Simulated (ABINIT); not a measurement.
# LiBr (Fm-3m): a self-consistent loop beyond G0W0, cycle by cycle, part 3 of 3

Aim: iterate the self-energy on LiBr (Fm-3m) and follow the gap from cycle to cycle.

ABINIT 10.8.3; PBE and many-body steps on it, plane waves. Known limits of the many-body steps: not at the basis limit; no spin-orbit coupling; coarse k mesh.

So far. Step 11 (QSGW, cycle 3): Against the cycle before, the gap moves by +0.154 eV.

## (14) QSGW, cycle 4

This step: QSGW on PBE, plane waves, norm-conserving pseudopotentials.

The input, run.abi:

```
acell 3*1.0 Angstrom
rprim 
  0.000000000000 2.750650000000 2.750650000000
  2.750650000000 0.000000000000 2.750650000000
  2.750650000000 2.750650000000 0.000000000000
ntypat 2
znucl 3 35
natom 2
typat 1 2
xred 
  0.000000000000 0.000000000000 0.000000000000
  0.500000000000 0.500000000000 0.500000000000
pp_dirpath "pseudos"
pseudos "Li.upf, Br.upf"
ecut 33
ngkpt 4 4 4
nshiftk 1
shiftk 0 0 0
kptopt 1
chksymbreak 0
istwfk *1
occopt 1
irdwfk 1
optdriver 4
nband 141
gwcalctyp 28
ecutsigx 33
symsigma 0
nkptgw 8
kptgw 
  0.0000000000 0.0000000000 0.0000000000
  0.2500000000 0.0000000000 0.0000000000
  0.5000000000 0.0000000000 0.0000000000
  0.2500000000 0.2500000000 0.0000000000
  0.5000000000 0.2500000000 0.0000000000
  -0.2500000000 0.2500000000 0.0000000000
  0.5000000000 0.5000000000 0.0000000000
  -0.2500000000 0.5000000000 0.2500000000
bdgw 
  1 15
  1 15
  1 15
  1 15
  1 15
  1 15
  1 15
  1 15
ecuteps 7
irdscr 1
ppmodel 1
irdqps 1
rhoqpmix 0.3
indata_prefix "in"
outdata_prefix "out"
tmpdata_prefix "tmp"
```

On the command line:

```sh
$ OMP_NUM_THREADS=1 mpirun -n 4 abinit run.abi > log
```

What it wrote:

```text
.Version 10.8.3 of ABINIT. v10.8.2 released Aug 2026.

 Symmetries : space group Fm -3 m (#225); Bravais cF (face-center cubic)
[... echo of the input left out ...]
== DATASET  1 ==================================================================
-   mpi_nproc: 4, omp_nthreads: 1 (-1 if OMP is not activated)

--- !DatasetInfo
iteration_state: {dtset: 1, }
dimensions: {natom: 2, nkpt: 8, mband: 141, nsppol: 1, nspinor: 1, nspden: 1, mpw: 2637, }
cutoff_energies: {ecut:  33.0, pawecutdg:  -1.0, }
[...]
.  kptgw no:  3; Maximum DeltaE = (  -0.291  -0.067) for band index:  2
[...]
.  kptgw no:  7; Maximum DeltaE = (  -0.072  -0.097) for band index:  2
.  kptgw no:  8; Maximum DeltaE = (  -0.133  -0.042) for band index:  2

== END DATASET(S) ==============================================================
================================================================================

 -outvars: echo values of variables after computation  --------
           etotal      0.0000000000E+00
            nband         141
             nkpt           8
          spgroup         225
 [... the other variables as echoed above ...]

 Calculation completed.
```

The job ended after 7.5 min (4 MPI ranks of Intel Xeon Platinum 8259CL at 2.50GHz (Skylake/Cascade Lake), shared host; peak memory 1.2 GiB; 30 min of CPU time).

Numbers from this step:

```
quasiparticle gap on the mesh                         : 8.127 eV
gap of the density functional on the mesh             : 4.938 eV
k of the valence top                                  : 0, 0, 0
k of the conduction bottom                            : 0, 0, 0
least direct quasiparticle gap on the computed points : 8.127 eV
```

Against the cycle before, the gap moves by +0.034 eV.

## (15) Screening, 4×4×4 mesh, 141 bands, screening to 190.5 eV

This step: RPA screening on PBE, plane waves, norm-conserving pseudopotentials.

The input, run.abi:

```
acell 3*1.0 Angstrom
rprim 
  0.000000000000 2.750650000000 2.750650000000
  2.750650000000 0.000000000000 2.750650000000
  2.750650000000 2.750650000000 0.000000000000
ntypat 2
znucl 3 35
natom 2
typat 1 2
xred 
  0.000000000000 0.000000000000 0.000000000000
  0.500000000000 0.500000000000 0.500000000000
pp_dirpath "pseudos"
pseudos "Li.upf, Br.upf"
ecut 33
ngkpt 4 4 4
nshiftk 1
shiftk 0 0 0
kptopt 1
chksymbreak 0
istwfk *1
occopt 1
irdwfk 1
optdriver 3
nband 141
ecuteps 7
inclvkb 2
awtr 1
symchi 1
gwcalctyp 28
mbpt_sciss 3.364 eV
nqptdm 1
qptdm 
  0 0 0
indata_prefix "in"
outdata_prefix "out"
tmpdata_prefix "tmp"
```

What it wrote:

```text
.Version 10.8.3 of ABINIT. v10.8.2 released Aug 2026.

 Symmetries : space group Fm -3 m (#225); Bravais cF (face-center cubic)
[... echo of the input left out ...]
== DATASET  1 ==================================================================
-   mpi_nproc: 4, omp_nthreads: 1 (-1 if OMP is not activated)

--- !DatasetInfo
iteration_state: {dtset: 1, }
dimensions: {natom: 2, nkpt: 8, mband: 141, nsppol: 1, nspinor: 1, nspden: 1, mpw: 2637, }
cutoff_energies: {ecut:  33.0, pawecutdg:  -1.0, }
[...]
[... chi0 elements left out ...]
 For q-point:  0.000010 0.000020 0.000030
  dielectric constant =   2.7151
  dielectric constant without local fields =   3.0986

  Average fulfillment of the sum rule on Im[epsilon] for q-point    1 :     99.37  [%]
[... wings left out ...]
== END DATASET(S) ==============================================================
================================================================================

 -outvars: echo values of variables after computation  --------
           etotal      0.0000000000E+00
            nband         141
             nkpt           8
          spgroup         225
 [... the other variables as echoed above ...]

 Calculation completed.
```

Run time: 4.4 s. Hardware: 4 MPI ranks; peak memory 0.53 GiB; 16 s of CPU time.

Numbers from this step:

```yaml
eps_infinity_with_local_fields_on_this_mesh_along_the_program_s_q_direction: 2.715
the_same_without_local_fields: 3.099
plasma_frequency: 18.20 eV
plane_waves_in_the_screening_matrix: 259
```

This screening uses the functional's bands under a rigid shift, the mean opening of the cycle before.

## (16) Screening, 4×4×4 mesh, 141 bands, screening to 190.5 eV

This step: RPA screening on PBE from quasiparticle energies and orbitals, plane waves, norm-conserving pseudopotentials.

run.abi, as its differences from that of step 15:

```diff
@@ -29,7 +29,13 @@
 symchi 1
+irdqps 1
 gwcalctyp 28
-mbpt_sciss 3.364 eV
-nqptdm 1
+nqptdm 7
 qptdm 
-  0 0 0
+  0.2500000000 0.0000000000 0.0000000000
+  0.5000000000 0.0000000000 0.0000000000
+  0.2500000000 0.2500000000 0.0000000000
+  0.5000000000 0.2500000000 0.0000000000
+  -0.2500000000 0.2500000000 0.0000000000
+  0.5000000000 0.5000000000 0.0000000000
+  -0.2500000000 0.5000000000 0.2500000000
 indata_prefix "in"
```

The input, mrgscr.stdin:

```
2
merged
q0_SCR
out_SCR
1
```

On the command line:

```sh
$ OMP_NUM_THREADS=1 mpirun -n 4 abinit run.abi > log; mrgscr < mrgscr.stdin
```

What it wrote:

```text
.Version 10.8.3 of ABINIT. v10.8.2 released Aug 2026.

 Symmetries : space group Fm -3 m (#225); Bravais cF (face-center cubic)
[... echo of the input left out ...]
== DATASET  1 ==================================================================
-   mpi_nproc: 4, omp_nthreads: 1 (-1 if OMP is not activated)

--- !DatasetInfo
iteration_state: {dtset: 1, }
dimensions: {natom: 2, nkpt: 8, mband: 141, nsppol: 1, nspinor: 1, nspden: 1, mpw: 2637, }
cutoff_energies: {ecut:  33.0, pawecutdg:  -1.0, }
[...]
q-point number  1        q = ( 0.250000, 0.000000, 0.000000) [r.l.u.]
--------------------------------------------------------------------------------
[... chi0 elements left out ...]
  Average fulfillment of the sum rule on Im[epsilon] for q-point    2 :    115.95  [%]

--------------------------------------------------------------------------------
  q-point number  2        q = ( 0.500000, 0.000000, 0.000000) [r.l.u.]
--------------------------------------------------------------------------------
[... chi0 elements left out ...]
  Average fulfillment of the sum rule on Im[epsilon] for q-point    3 :    108.29  [%]

 [... 5 further q-points ...]
```

Run time: 18 s. Hardware: 4 MPI ranks; peak memory 0.77 GiB; 71 s of CPU time.

Numbers from this step:

| Quantity | Value |
| --- | --- |
| plasma frequency | 18.20 eV |
| plane waves in the screening matrix | 259 |

This screening reads the quasiparticle levels of the cycle before.

## (17) QSGW, cycle 5

This step: QSGW on PBE, plane waves, norm-conserving pseudopotentials.

run.abi, as its differences from that of step 16:

```diff
@@ -23,12 +23,10 @@
 irdwfk 1
-optdriver 3
+optdriver 4
 nband 141
-ecuteps 7
-inclvkb 2
-awtr 1
-symchi 1
-irdqps 1
 gwcalctyp 28
-nqptdm 7
-qptdm 
+ecutsigx 33
+symsigma 0
+nkptgw 8
+kptgw 
+  0.0000000000 0.0000000000 0.0000000000
   0.2500000000 0.0000000000 0.0000000000
@@ -40,2 +38,16 @@
   -0.2500000000 0.5000000000 0.2500000000
+bdgw 
+  1 15
+  1 15
+  1 15
+  1 15
+  1 15
+  1 15
+  1 15
+  1 15
+ecuteps 7
+irdscr 1
+ppmodel 1
+irdqps 1
+rhoqpmix 0.3
 indata_prefix "in"
```

On the command line:

```sh
$ OMP_NUM_THREADS=1 mpirun -n 4 abinit run.abi > log
```

What it wrote:

```text
.Version 10.8.3 of ABINIT. v10.8.2 released Aug 2026.

 Symmetries : space group Fm -3 m (#225); Bravais cF (face-center cubic)
[... echo of the input left out ...]
== DATASET  1 ==================================================================
-   mpi_nproc: 4, omp_nthreads: 1 (-1 if OMP is not activated)

--- !DatasetInfo
iteration_state: {dtset: 1, }
dimensions: {natom: 2, nkpt: 8, mband: 141, nsppol: 1, nspinor: 1, nspden: 1, mpw: 2637, }
cutoff_energies: {ecut:  33.0, pawecutdg:  -1.0, }
[...]
.  kptgw no:  3; Maximum DeltaE = (   0.165  -0.077) for band index:  2
[...]
.  kptgw no:  7; Maximum DeltaE = (   0.002  -0.073) for band index:  2
.  kptgw no:  8; Maximum DeltaE = (   0.029  -0.042) for band index:  2

== END DATASET(S) ==============================================================
================================================================================

 -outvars: echo values of variables after computation  --------
           etotal      0.0000000000E+00
            nband         141
             nkpt           8
          spgroup         225
 [... the other variables as echoed above ...]

 Calculation completed.
```

Wall time 6.7 min (4 MPI ranks); peak memory 1.2 GiB; 27 min of CPU time.

This step gave:

| Quantity | Value |
| --- | --- |
| quasiparticle gap on the mesh | 8.126 eV |
| gap of the density functional on the mesh | 4.938 eV |
| k of the valence top | 0, 0, 0 |
| k of the conduction bottom | 0, 0, 0 |
| least direct quasiparticle gap on the computed points | 8.126 eV |

Against the cycle before, the gap moves by −0.001 eV.

## (18) Side by side

Times are wall times on 4 MPI ranks of Intel Xeon Platinum 8259CL at 2.50GHz (Skylake/Cascade Lake), shared host, good to a factor of about two. A run's time includes the screening step that it read.

| run | mesh | bands | screening cutoff (eV) | DFT gap (eV) | gap on the mesh (eV) | direct (eV) | ε∞ used | time |
| --- | --- | --- | --- | --- | --- | --- | --- | --- |
| G0W0 | 4×4×4 | 141 | 190.5 | 4.938 | 7.073 | 7.073 | 3.34 | 36 s |
| QSGW, cycle 1 | 4×4×4 | 141 | 190.5 | 4.938 | 7.559 | 7.559 | 3.34 | 8.3 min |
| QSGW, cycle 2 | 4×4×4 | 141 | 190.5 | 4.938 | 7.939 | 7.939 | 2.79 | 8.5 min |
| QSGW, cycle 3 | 4×4×4 | 141 | 190.5 | 4.938 | 8.093 | 8.093 | 2.74 | 8.1 min |
| QSGW, cycle 4 | 4×4×4 | 141 | 190.5 | 4.938 | 8.127 | 8.127 | 2.72 | 8 min |
| QSGW, cycle 5 | 4×4×4 | 141 | 190.5 | 4.938 | 8.126 | 8.126 | 2.72 | 7 min |

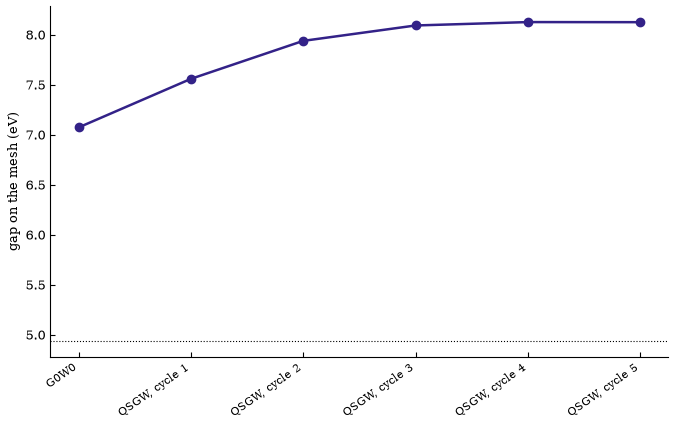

The gap through the cycles; the dotted line is the starting gap.

## (19) Summary of results

| Property | Result |
| --- | --- |
| G0W0 | 7.073 eV |
| QSGW, cycle 1 | 7.559 eV |
| QSGW, cycle 2 | 7.939 eV |
| QSGW, cycle 3 | 8.093 eV |
| QSGW, cycle 4 | 8.127 eV |
| QSGW, cycle 5 | 8.126 eV |
| known limits | not at the basis limit; no spin-orbit coupling; coarse k mesh |

What this shows: Only the bands that the input lists are updated; the others, empty or deep, keep the functional's energies or take a rigid shift. QSGW ends at 8.13 eV, +1.05 eV from G0W0, after 5 cycles that took 39 min beside the first screening; the last moved the gap by 0.001 eV. Bands and cutoff are finite, so the gap is not at the basis limit. The miss can reach some tenths of an eV and take either sign; the mesh is an error of its own. The 4×4×4 mesh is coarse for this cell, which bears on the long-range parts of exchange and screening. In the updated screening the q = 0 part is built from Kohn-Sham bands under a rigid shift, the other q from the quasiparticle levels. The many-body steps are scalar-relativistic: spin-orbit coupling is not in them.

[Paths, hosts, dates, memory and timing lines, banners, echoed tables and standing remarks are left out of the program output.]

[Logs are printed without paths, hosts, clocks, repeated set-up lines and the standing remarks that a program may print on its own settings, such as how far it seeks lower states.]

[Runs of the session that timed out or met a known fault of the program may be left out.]

[Hosts, paths, dates, database ids (printed as entryN), source tags and the programs' standing remarks are cut or masked in the printed files.]

[G0W0 gaps are taken among the corrected bands and points alone; a level outside them can change the order at an edge.]

[Where the unnamed code stands beside ABINIT at settings called matched, ABINIT's density can come from a denser mesh and the files from another edition; pairs whose starting gaps differed by over 0.03 eV were left out, so agreement reads better than it is.]
